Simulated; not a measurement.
# Charge state +4 of V_C-H in MgB2C2 (Pnnm), part 2 of 2

One charge state (+4) of a complex in MgB2C2 (Pnnm), run in a cell of 80 host atoms with 1 C taken out and 1 H put in.

Plane-wave PAW DFT, PBEsol; relaxation and single points of a defect supercell at fixed charge in a uniform background.

So far: Starting point; Relaxation, PBEsol.

## Step 2: Relaxation, PBEsol (continued)

Level of this step: plane-wave PAW DFT, PBEsol; relaxation of all atoms of a defect supercell at fixed charge in a uniform background.

The steps of the relaxation:

```csv
step,energy less that of the first step (eV),largest force component (eV/Å)
1,0.0000,4.6247
2,-5.3515,2.0386
3,-6.9486,0.6434
4,-7.1331,0.4234
5,-7.1903,0.3063
6,-7.2138,0.1925
7,-7.2023,0.2652
8,-7.2206,0.0423
9,-7.2211,0.0214
10,-7.2213,0.0078
```

Relaxation step 7 was tried and not accepted.

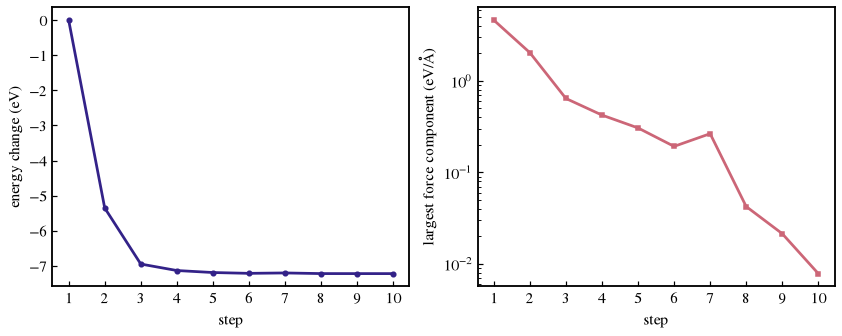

Energy and largest force along the relaxation.

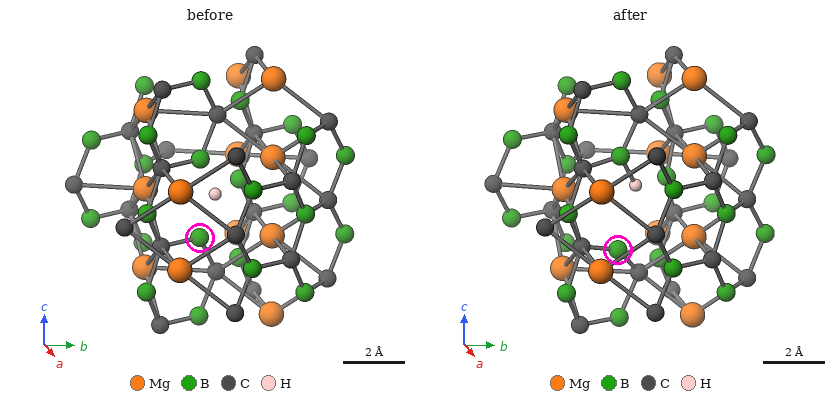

Before and after: the atoms that start within 5 Å of the centre. B52, which moves most, is ringed if it is among them.

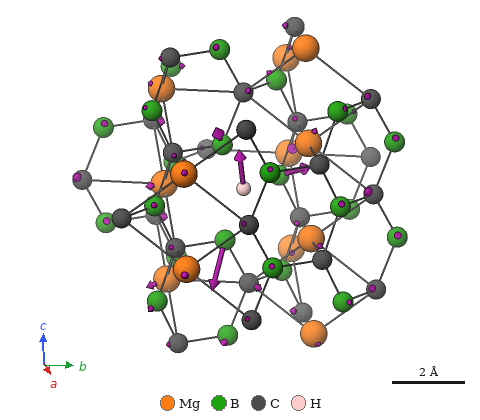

Displacements in the relaxation from the typed sites near the centre, exaggerated, the mean shift taken out; the longest in the cell stands for 0.42 Å.

The atoms that moved most (Å, from the sites as typed, ahead of the random displacement, the mean shift of all atoms taken out):

```csv
atom,dx,dy,dz,length
B52,0.219,0.084,-0.350,0.421
H80,0.079,0.049,0.348,0.360
B45,-0.300,0.011,0.009,0.300
B71,0.087,0.043,0.140,0.171
Mg41,-0.098,-0.074,0.001,0.122
Mg22,0.072,-0.068,-0.040,0.107
C54,-0.029,-0.100,-0.002,0.104
Mg42,0.080,-0.027,-0.003,0.085
```

The largest force component ends at 0.0078 eV/Å, within the tolerance of 0.02 eV/Å. The energy fell by 7.22 eV, counted from the randomly displaced start.

The atoms nearest to the centre after the run:

```csv
atom,distance (Å)
H80,0.401
B71,1.744
B45,1.860
B52,2.012
Mg63,2.356
Mg44,2.373
Mg42,2.471
C76,2.703
C56,2.705
C77,2.731
C57,2.753
```

Neighbours of the added atoms: H80: B71 1.35, B45 2.10, Mg63 2.22 Å.

## Step 3: Levels and charges at this geometry

This run also reports how far each state near the gap is spread, and the spin density at the nuclei.

Input file qp4_M1.point/input.yaml:

```yaml
crystal:
  checkpoint: "../qp4_M1.relax.run"
  host: checkpoint
total_charge: 4
basis:
  ecutwfc: 420
  xc_grid: 2
hamiltonian:
  xc: pbesol
kpoints:
  mp_grid: { grid: [1, 1, 1] }
magnetization:
  spin_polarized: true
  initial_magnetization: 1
  spin_locking: { lock_magnetization: hard }
scf:
  occupations: { method: fixed }
  max_iter: 80
output:
  forces: true
  eigenvalues: true
  charged_corrections:
    epsilon: [10.49, 6.47, 9.37]
    static_epsilon: [15.98, 10.31, 13.23]
    defect_position: [0.497092, 0.282568, 0.625]
  eigenstates: { localisation: true }
  populations: true
  efg: {}
checkpoint:
  read: "../qp4_M1.relax.run"
  write: "../qp4_M1.point.run"
  compress: false
  write_wavefunctions: false
  write_every: 100000
```

Command:

```console
$ dft run input.yaml --threads 4 --pin off --max-ram 6594MiB --backend cpu --events-out ev --progress --plain --runs-dir out
```

Numbers of over 12 decimals in the logs are rounded to 6 here.

Log:

```text
[...]
crystal.checkpoint: the structure is that of <dir>, a `relax` run, at its step 10: its result, under pbesol at a charge of 4 e; 80 atoms read, 0 with a starting moment; crystal.structure_sha256 for this input is
[...]
Crystal: 80 atoms, lattice volume = 732.606 Å³
Basis set: ecut = 420 eV, 14317 PW (Γ), exchange–correlation on 120×120×150 points (8 copies of the dense FFT grid, shifted against one another)
Bands: 269, of which v1, the nominal top of the filled ones, is band 189 counted from 1 (188 counted from 0)
Symmetry: 1 space group operations
[...]
k-points: 1
[...]
Starting moments: Σ|m| = 1 μB on 80 of 80 sites; this step starts from the density that it was given
[...]
SCF iter   1: F=—  HF=-43183.719168 eV  |F-HF|=—  |Δ(HF+E_count)|=         —  Δρ=8.30e-7 (↑7.98e-7 ↓8.30e-7)  dr2=2.71e-8  dr2_m=3.95e-11  M=1.000 μB ∫|m|=1.133 μB  β_m=0.30  ethr=2.27e-11  ⟨swp⟩=3.5  Hψ=1271  notcnv=0
[...]
SCF iter   2: F=-43183.719168 eV  HF=-43183.719168 eV  |F-HF|=3.49e-10  |Δ(HF+E_count)|=  8.15e-10  Δρ=5.73e-7 (↑5.63e-7 ↓5.73e-7)  dr2=9.29e-9  dr2_m=1.10e-11  M=1.000 μB ∫|m|=1.133 μB  ethr=7.19e-12  ⟨swp⟩=2.5  Hψ=1153  notcnv=0
SCF 1 converged in 2 iterations: F = -43183.719168 eV  dr2 = 9.29e-9
[...]
SCF converged after 2 iterations
Magnetization: 1.0000 μB (189.0000 up, 188.0000 down)
Absolute magnetization: 1.1362 μB (∫|ρ↑−ρ↓|, with the PAW one-centre terms)
[...]
Per-site moments (μB) at R_I (Å): [(-0.000393044, 0.949190), (-0.000430626, 0.950545), (-0.000428699, 0.950669), [... 77 left out ...]
Free energy (F): -43183.719168 eV
[...]
Internal energy: -43183.719168 eV  (E = F + TS)
E sigma→0 (E₀):  -43183.719168 eV
Fermi energy:    7.725476 (↑ 7.725476, ↓ 7.577955) eV
[...]
--- Forces (eV/Å), atoms counted from 1 ---
  atom   1  Mg    -0.00161296     0.00041933     0.00022562
  atom   2  Mg    -0.00147585    -0.00019545    -0.00055734
  [... 39 atoms left out ...]
  atom  42  Mg     0.00127638    -0.00198716     0.00083671
  [... 1 atom left out ...]
  atom  44  Mg     0.00359537    -0.00120137     0.00240444
  atom  45  B      0.00110809     0.00213983     0.00343720
  [... 6 atoms left out ...]
  atom  52  B     -0.00781238     0.00060110     0.00409999
  [... 3 atoms left out ...]
  atom  56  C     -0.00114164    -0.00107442     0.00569492
  [... 6 atoms left out ...]
  atom  63  Mg     0.00266028    -0.00071348    -0.00242851
  [... 7 atoms left out ...]
  atom  71  B     -0.00209864     0.00113032    -0.00149454
  [... 4 atoms left out ...]
  atom  76  C      0.00115773    -0.00039465    -0.00603361
  atom  77  C      0.00036899     0.00108478    -0.00107279
  [... 2 atoms left out ...]
  atom  80  H     -0.00072966     0.00120469     0.00248558
  max |Σ_I F_I| component: 3.24e-5 eV/Å
--- PAW observables at the nuclei: V_zz in 10²¹ V/m², potentials from the cell's mean, atoms counted from 1 ---
  [... 82 lines on atoms farther from the defect left out ...]
  atom  42  Mg V_zz =    +2.216383   η = 0.0778   by run symmetry: allowed
            electrostatic potential = -1101.525897 V   contact ρ = 7762.640756 e/Å³   contact ρ_s (e/Å³): all electrons -0.015370, valence -0.015182
  [... 2 lines on atoms farther from the defect left out ...]
  atom  44  Mg V_zz =    +1.157637   η = 0.5813   by run symmetry: allowed
[...]
atom  45  B  V_zz =    -3.962015   η = 0.4986   by run symmetry: allowed
[...]
atom  52  B  V_zz =    -4.014188   η = 0.2488   by run symmetry: allowed
[...]
atom  56  C  V_zz =    +2.296193   η = 0.4238   by run symmetry: allowed
[...]
atom  63  Mg V_zz =    +1.024141   η = 0.7295   by run symmetry: allowed
[...]
atom  71  B  V_zz =    -2.756525   η = 0.8032   by run symmetry: allowed
[...]
atom  76  C  V_zz =    +2.489672   η = 0.3664   by run symmetry: allowed
[...]
atom  77  C  V_zz =    +2.627426   η = 0.1517   by run symmetry: allowed
[...]
atom  80  H  V_zz =    +0.918558   η = 0.2979   by run symmetry: allowed
[...]
F Makov-Payne    = n/a  (the rows are of the electrons' constant alone; dft place-levels tells what screens the charge)
[...]
--- Band table (eV) ---
[...]
--- Löwdin populations: 80 sites ---
  site symbol       q [e]    m [muB]
     0     Mg      8.3045    -0.0006
     1     Mg      8.3071    -0.0007
  [... 39 atoms left out ...]
    41     Mg      8.3291    -0.0007
  [... 1 atom left out ...]
    43     Mg      8.3185    -0.0007
    44      B      3.0604    -0.0013
  [... 6 atoms left out ...]
    51      B      2.9793    -0.0003
  [... 3 atoms left out ...]
    55      C      4.5580    -0.0001
  [... 6 atoms left out ...]
    62     Mg      8.3107    -0.0007
  [... 7 atoms left out ...]
    70      B      3.1845    -0.0008
  [... 4 atoms left out ...]
    75      C      4.5575    -0.0001
    76      C      4.5731    -0.0001
  [... 2 atoms left out ...]
    79      H      1.0293    -0.0000
  spilling = 0.004856 (of n_electrons = 377.000000)
```

The job ended after 12 s (4 threads of Intel Xeon Platinum 8375C at 2.90GHz (Ice Lake), shared host; peak memory 1.4 GiB).

From eigenstates.tsv, first k-point; energies on the run's zero. The participation number counts the atoms that a state is spread over, of 80; bands count from 0.

```csv
spin,band,energy (eV),occupation,participation,largest share on,share
down,182,6.896,1.00,40.5,C36,0.07
down,183,6.980,1.00,45.1,C75,0.07
down,184,7.007,1.00,34.9,C20,0.07
down,185,7.079,1.00,26.1,C16,0.11
down,186,7.126,1.00,34.7,C75,0.07
down,187,7.578,1.00,52.2,C13,0.04
down,188,7.880,0.00,30.6,C13,0.04
down,189,8.907,0.00,30.0,B45,0.10
down,190,9.145,0.00,32.7,B46,0.08
down,191,9.170,0.00,39.9,B64,0.06
down,192,9.490,0.00,35.4,B45,0.10
up,183,6.966,1.00,42.8,C75,0.06
up,184,6.994,1.00,37.4,C20,0.06
up,185,7.067,1.00,25.9,C16,0.11
up,186,7.121,1.00,33.5,C75,0.07
up,187,7.559,1.00,52.3,C13,0.04
up,188,7.726,1.00,30.7,C13,0.04
up,189,8.905,0.00,30.0,B45,0.10
up,190,9.138,0.00,32.7,B46,0.08
up,191,9.166,0.00,40.0,B64,0.06
up,192,9.485,0.00,35.5,B45,0.10
up,193,9.654,0.00,47.2,B70,0.05
```

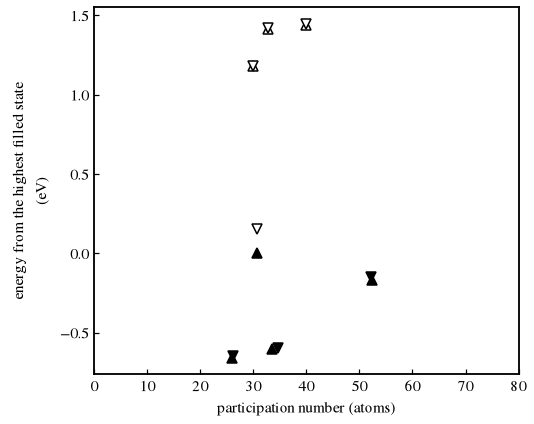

States next to the filling edge at the first k-point: energy against spread. Filled marks are occupied, open marks empty; triangles up and down are the spins.

Under PBEsol at the zone centre alone, the highest filled state is spin up, spread over 31 of 80 atoms, and the lowest empty one, 0.15 eV above it, is spin down, spread over 31 of 80 atoms.

Valence electrons by atom (Löwdin), nearest atoms first, with the excess over far atoms of the same element, which can also hold differences between inequivalent host sites (the log counts sites from 0):

```csv
atom,distance from the centre (Å),electrons,excess
H80,0.40,1.029,-
B71,1.74,3.184,0.095
B45,1.86,3.060,-0.029
B52,2.01,2.979,-0.110
Mg63,2.36,8.311,0.003
Mg44,2.37,8.319,0.011
Mg42,2.47,8.329,0.022
C76,2.70,4.557,-0.039
```

The atoms' spheres hold 0.60 of the 1 μB, none over 0.04 μB.

Contact couplings A = (2/3) μ0 ge μB gN μN ρs / (2S h), for each element's most abundant magnetic isotope:

```csv
atom,isotope,distance from the centre (Å),contact spin density (e/Å³),A (MHz)
B7,11B,6.62,-0.0249,-5.3
B10,11B,5.54,-0.0246,-5.2
B66,11B,4.57,-0.0239,-5.1
B30,11B,5.56,-0.0238,-5.1
B9,11B,5.94,-0.0238,-5.1
B8,11B,6.56,-0.0235,-5.0
B27,11B,4.59,-0.0230,-4.9
B69,11B,3.92,-0.0227,-4.8
B29,11B,5.96,-0.0227,-4.8
B47,11B,3.63,-0.0227,-4.8
```

From the caveats of place-levels on the PBEsol run of this state at the zone centre alone, each cut to its opening words:

- charge +4 (1 μB): how wide its charge is, is not read beside other atoms or cores, and a band state would take no correction
- charge +4 (1 μB): its only k-point is the zone centre, where a defect's energies can be off by tenths of an eV or more
- charge +4 (1 μB): a band-filling correction moves a carrier to the host's band edge, which changes its energy by -0.382 eV
- charge +4 (1 μB): the far atoms show a dipole or second moment of the defect's charge, for which the correction takes or leaves out 0.224 eV: further moments aren't read, and [...]
- charge +4 (1 μB): its displacements don't fall off away from the defect: farther atoms stand 0.043 Å off the host's places
- charge +4 (1 μB): flagged: stability check not made

## Step 4: What came out

```yaml
charge: +4
total_moment: 1.00 μB, locked in the input
energy_gained_in_the_first_finished_relaxation_of_this_state_as_set_up: 7.22 eV, from the start as set up
largest_displacement_from_the_places_given_at_the_start: 0.42 Å
atoms_nearest_to_the_centre: H 0.40, B 1.74, B 1.86, B 2.01, Mg 2.36, Mg 2.37 Å
highest_filled_state_at_the_first_k_point: spin up, spread over 31 of 80 atoms
lowest_empty_state_at_the_first_k_point: 0.15 eV above it, spin down, spread over 31 of 80 atoms
```

What this shows: At charge +4 the cell relaxes by 7.22 eV from its start (a figure that depends in part on that start) in its first finished relaxation; after the last one (PBEsol) atoms stand up to 0.42 Å from the places given at the start; at the first k-point the highest filled state is spread over 31 of 80 atoms and the lowest empty one lies 0.15 eV above it. place-levels (PBEsol) holds charge +4 at 1 μB, and puts (+4/+3) at -0.07 eV (with band filling) (no change of the lowest state) above the valence top, with a gap of 1.29 eV. The energy fell by 7.221 eV from the randomly displaced start; against the sites as typed, B52 ends farthest off, by 0.42 Å, once the mean shift is taken out. Under PBEsol at the zone centre alone, the place-levels run that reads this state adds a band-filling term of -0.38 eV, which it does where it finds carriers beyond a band edge of the host. Under PBEsol the spin or a carrier reads as spread out; as far as it is, those hyperfine couplings shrink as the cell grows and aren't those of a centre alone. Limits: sampling at the zone centre alone can move energies of charged and open-shell states by tenths of an eV or more in cells of this size; the images are only 8.5 Å apart; PBEsol makes the gap too small and tends to spread out bound carriers.

[Logs are printed without paths, hosts, clocks, repeated set-up lines and the standing remarks that a program may print on its own settings, such as how far it seeks lower states.]

[Hosts, paths, dates, database ids (printed as entryN), source tags and the programs' standing remarks are cut or masked in the printed files.]

[A defect's name tells the site on which it was built; relaxed atoms can leave that site.]

[For some hosts the program warned that the k-mesh of the response run may be too coarse for force constants and the static dielectric constant; such warnings are not shown here.]
